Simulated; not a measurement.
# Al_Ga (0) in a 54-atom cell of GaN (F-43m), part 2 of 2

How does the lattice of GaN (F-43m) respond to Al_Ga at charge 0, and which states lie at the filling edge? The model is a cell of 54 host atoms with 1 Ga taken out and 1 Al put in.

Plane-wave PAW DFT, r2SCAN; relaxation and single points of a defect supercell.

So far: The structure; Geometry, r2SCAN.

## 3. Single point

Level of this step: plane-wave PAW DFT, r2SCAN; single point of a neutral defect supercell on the structure relaxed with r2SCAN; PAW set soft_1.

This run also reports how far each state near the gap is spread.

File q0.point/input.yaml:

```yaml
crystal:
  checkpoint: "../q0.relax.run"
  host: checkpoint
basis:
  ecutwfc: 500
  xc_grid: 2
hamiltonian:
  xc: r2scan
  pseudopotentials: { kind: paw, paw: { folder: soft_1 } }
kpoints:
  mp_grid: { grid: [2, 2, 2], shift: [0.5, 0.5, 0.5] }
scf:
  occupations: { method: fixed }
  max_iter: 80
output:
  forces: true
  eigenvalues: true
  charged_corrections:
    epsilon: 6.0
    static_epsilon: 10.56
    defect_position: [0.333333, 0.666667, 0.666667]
  eigenstates: { localisation: true }
  populations: true
  band_densities: [{ bands: [v1, v1] }, { bands: [c1, c1] }]
  write_density: true
  write_potential: true
  volumetric_format: npy
checkpoint:
  read: "../q0.relax.run"
  write: "../q0.point.run"
  compress: false
  write_wavefunctions: false
  write_every: 100000
```

On the command line:

```console
$ dft run input.yaml --threads 4 --pin off --max-ram 7536MiB --backend cpu --events-out ev --progress --plain --runs-dir out
```

Numbers of over 12 decimals in the logs are rounded to 6 here.

Log:

```text
[...]
crystal.checkpoint: the structure is that of <dir>, a `relax` run, at its step 4: its result, under r2scan at a charge of 0 e; 54 atoms read, 0 with a starting moment; crystal.structure_sha256 for this input is
[...]
Crystal: 54 atoms, lattice volume = 614.353 Å³
Basis set: ecut = 500 eV, 15593 PW (Γ), exchange–correlation on 144×144×144 points (8 copies of the dense FFT grid, shifted against one another)
Bands: 292, of which v1, the nominal top of the filled ones, is band 238 counted from 1 (237 counted from 0)
Symmetry: 1 space group operations
[...]
k-points: 4 of 8 (time reversal used)
[...]
SCF iter   1: F=—  HF=-109514.199931 eV  |F-HF|=—  |Δ(HF+E_count)|=         —  Δρ=1.07e-6  dr2=7.46e-9  dr2_τ=8.47e-10  ethr=4.96e-12  ⟨swp⟩=3.0  Hψ=2875  notcnv=0
[...]
SCF iter   2: F=-109514.199931 eV  HF=-109514.199931 eV  |F-HF|=9.17e-10  |Δ(HF+E_count)|=   1.62e-9  Δρ=6.97e-7  dr2=3.46e-9  dr2_τ=5.45e-11  ethr=1.57e-12  ⟨swp⟩=5.0  Hψ=4992  notcnv=0
SCF 1 converged in 2 iterations: F = -109514.199931 eV  dr2 = 3.46e-9
[...]
SCF converged after 2 iterations
Free energy (F): -109514.199931 eV
[...]
Internal energy: -109514.199931 eV  (E = F + TS)
E sigma→0 (E₀):  -109514.199931 eV
Fermi energy:    9.237301 eV
[...]
--- Forces (eV/Å), atoms counted from 1 ---
  atom   1  Ga    -0.00686352     0.00158358    -0.00237870
  atom   2  N      0.00375683     0.00229295     0.00531469
  [... 10 atoms left out ...]
  atom  13  Ga    -0.00293331     0.00110015    -0.00199939
  [... 4 atoms left out ...]
  atom  18  N      0.00770449    -0.00435115    -0.00115445
  [... 6 atoms left out ...]
  atom  25  Ga     0.00502923    -0.00235043    -0.00409907
  [... 3 atoms left out ...]
  atom  29  Ga     0.00149333    -0.00405964    -0.00120738
  atom  30  N      0.00344127     0.00104247    -0.00259969
  atom  31  Ga    -0.00695764     0.00353270     0.00683780
  [... 2 atoms left out ...]
  atom  34  N     -0.00654794    -0.00746885     0.01138070
  atom  35  Al    -0.00928307     0.00283227    -0.00767133
  atom  36  N      0.00460070     0.00264942     0.00935051
  [... 10 atoms left out ...]
  atom  47  Ga     0.00374674    -0.00006850    -0.00900624
  [... 7 atoms left out ...]
  max |Σ_I F_I| component: 2.12e-3 eV/Å
--- Band table (eV) ---
[...]
[... further k-points left out ...]
--- Löwdin populations: 54 sites ---
  site symbol       q [e]
     0     Ga     12.1653
     1      N      5.8059
  [... 10 atoms left out ...]
    12     Ga     12.1678
  [... 4 atoms left out ...]
    17      N      5.8640
  [... 6 atoms left out ...]
    24     Ga     12.1679
  [... 3 atoms left out ...]
    28     Ga     12.1678
    29      N      5.8639
    30     Ga     12.1678
  [... 2 atoms left out ...]
    33      N      5.8640
    34     Al      1.8663
    35      N      5.8642
  [... 10 atoms left out ...]
    46     Ga     12.1678
  [... 7 atoms left out ...]
  spilling = 0.001737 (of n_electrons = 476.000000)
--- Band densities, each state counted as filled ---
  window                                       electrons  max residual (eV)  cut levels
  bands: [v1, v1]                               2.000000             1.1e-9           1
  bands: [c1, c1]                               2.000000             8.7e-6           0
```

Wall time 62 s (4 threads of Arm Neoverse V1, shared host); peak memory 4.2 GiB.

States next to the filling edge at the first k-point, on the run's own zero (eigenstates.tsv). The participation number counts the atoms that a state is spread over, of 54; bands count from 0.

| spin | band | energy (eV) | occupation | participation | largest share on | share |
| --- | --- | --- | --- | --- | --- | --- |
| both | 232 | 8.531 | 2.00 | 31.7 | N10 | 0.07 |
| both | 233 | 8.562 | 2.00 | 32.3 | N6 | 0.05 |
| both | 234 | 8.786 | 2.00 | 36.3 | N20 | 0.04 |
| both | 235 | 8.786 | 2.00 | 36.3 | N50 | 0.04 |
| both | 236 | 9.237 | 2.00 | 35.1 | N44 | 0.04 |
| both | 237 | 9.237 | 2.00 | 35.1 | N2 | 0.04 |
| both | 238 | 12.182 | 0.00 | 53.3 | N2 | 0.02 |
| both | 239 | 13.944 | 0.00 | 51.7 | Ga41 | 0.03 |
| both | 240 | 13.944 | 0.00 | 52.1 | N32 | 0.03 |
| both | 241 | 13.945 | 0.00 | 50.8 | Ga19 | 0.03 |
| both | 242 | 13.976 | 0.00 | 51.7 | Ga37 | 0.03 |

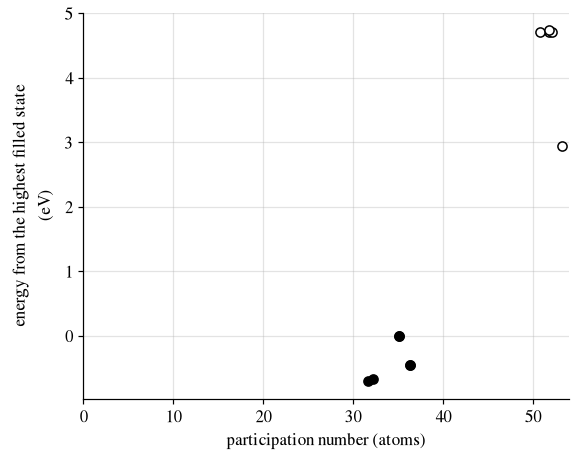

States next to the filling edge at the first k-point: energy against spread. Filled marks are occupied, open marks empty.

Under r2SCAN at the first k-point of a 2×2×2 shifted mesh, the highest filled state is spread over 35 of 54 atoms, and the lowest empty one, 2.94 eV above it, is spread over 53 of 54 atoms.

Löwdin populations of the atoms near the centre, and their excess over far atoms of the same element, which can also hold differences between inequivalent host sites (the log counts sites from 0):

| atom | distance from the centre (Å) | electrons | excess |
| --- | --- | --- | --- |
| Al35 | 0.01 | 1.866 | - |
| N30 | 1.90 | 5.864 | 0.059 |
| N36 | 1.90 | 5.864 | 0.059 |
| N18 | 1.90 | 5.864 | 0.059 |
| N34 | 1.90 | 5.864 | 0.059 |
| Ga25 | 3.17 | 12.168 | 0.003 |
| Ga13 | 3.17 | 12.168 | 0.003 |
| Ga31 | 3.17 | 12.168 | 0.002 |

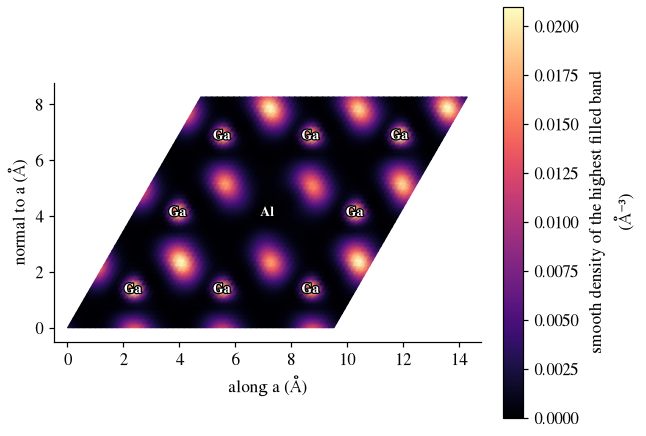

Smooth density of the highest filled band in the ac plane at fractional y = 0.667, through the centre, with atoms of Ga and Al within 0.45 Å of it.

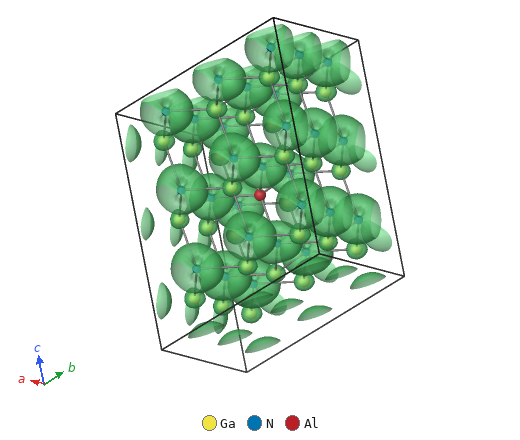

Surface of smooth density of the highest filled band = 0.0069 Å⁻³, which holds about 70 % of the integral of its size.

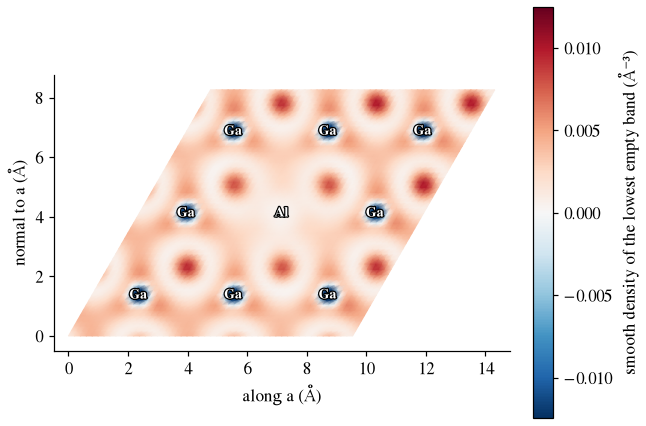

Smooth density of the lowest empty band in the ac plane at fractional y = 0.667, through the centre, with atoms of Ga and Al within 0.45 Å of it.

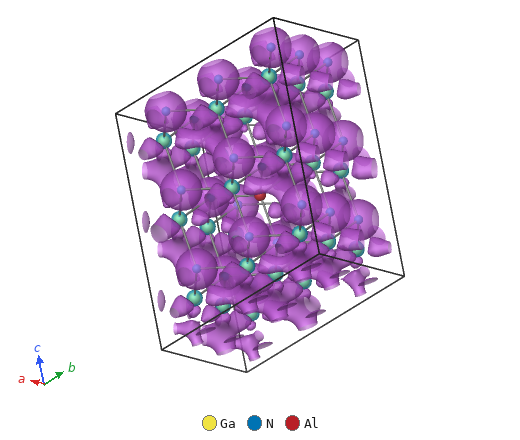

Surfaces of smooth density of the lowest empty band = ±0.0046 Å⁻³, which hold about 50 % of the integral of its size. The two colours are the two signs.

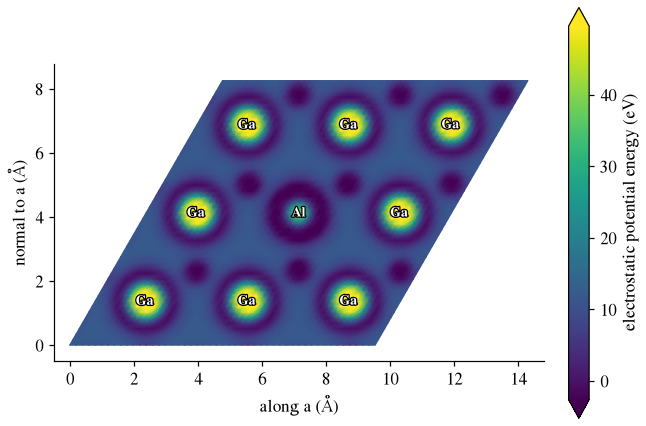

Electrostatic potential energy in the ac plane at fractional y = 0.667, through the centre, with atoms of Ga and Al within 0.45 Å of it. With pseudopotentials it is smooth inside the atoms' cores, unlike the true potential.

## 4. Outcome

```json
{
  "charge": "0",
  "total moment": "none, the run has no spin polarisation",
  "energy gained in the first finished relaxation of this state as set up": "1.44 eV, from the randomly displaced start",
  "largest displacement from the ideal sites": "0.05 Å",
  "neighbours of Al35": "N 1.90, N 1.90, N 1.90, N 1.90, Ga 3.17, Ga 3.17, Ga 3.17, Ga 3.17, Ga 3.17, Ga 3.17, Ga 3.17, Ga 3.17, Ga 3.17, Ga 3.17 Å",
  "move of Al35 off its site": "0.00 Å",
  "highest filled state at the first k-point": "spread over 35 of 54 atoms",
  "lowest empty state at the first k-point": "2.94 eV above it, spread over 53 of 54 atoms"
}
```

What this shows: At charge 0 the cell relaxes by 1.44 eV from its start (a figure that depends in part on that start) in its first finished relaxation; after the last one (r2SCAN) atoms stand up to 0.05 Å from the ideal sites; at the first k-point the highest filled state is spread over 35 of 54 atoms and the lowest empty one lies 2.94 eV above it. place-levels (r2SCAN) holds charge 0 at 0 μB, and puts (+1/0) at -0.01 eV (with band filling) and (0/−1) at 2.19 eV (with band filling) above the valence top, with a gap of 2.17 eV. The energy fell by 1.442 eV from the randomly displaced start; against the sites as typed, N34 ends farthest off, by 0.05 Å, once the mean shift is taken out. What this leaves open: r2SCAN makes the gap too small and tends to spread out bound carriers.

[Logs are printed without paths, hosts, clocks, repeated set-up lines and the standing remarks that a program may print on its own settings, such as how far it seeks lower states.]

[Hosts, paths, dates, database ids (printed as entryN), source tags and the programs' standing remarks are cut or masked in the printed files.]

[A defect's name tells the site on which it was built; relaxed atoms can leave that site.]

[For some hosts the program warned that the k-mesh of the response run may be too coarse for force constants and the static dielectric constant; such warnings are not shown here.]
